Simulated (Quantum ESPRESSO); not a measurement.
# A hop: V_Cl in Li₂ZnCl₄

A Cl vacancy in Li₂ZnCl₄ (Fd3̄m), in a supercell of 56 atoms with charge +1. A path for a Cl atom between two relaxed sites was found by the nudged elastic band method with three images, the highest of which climbs to the saddle (PBEsol, Quantum ESPRESSO). Points are images; the line only guides the eye.

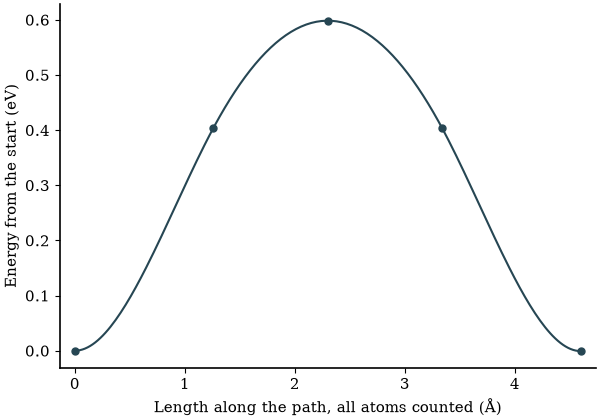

The barrier is 0.60 eV, the same both ways to within 0.01 eV. With an assumed attempt frequency of 10¹³ per second, that means about 9.4 × 10⁷ hops per second at 600 K. Charged cells stand in a uniform background. Whether Li₂ZnCl₄ takes this structure at room conditions isn't tested here.

Values given without a source come from calculations.

Cost of the run (Quantum ESPRESSO's neb.x, nudged elastic band, PBEsol, Li16Zn8Cl31, 55 atoms, charge +1, cutoff 544.2 eV): 1.5 h of wall time on 4 MPI ranks of Arm Neoverse V1, shared host.

[This study's Quantum ESPRESSO runs used version 7.5.]
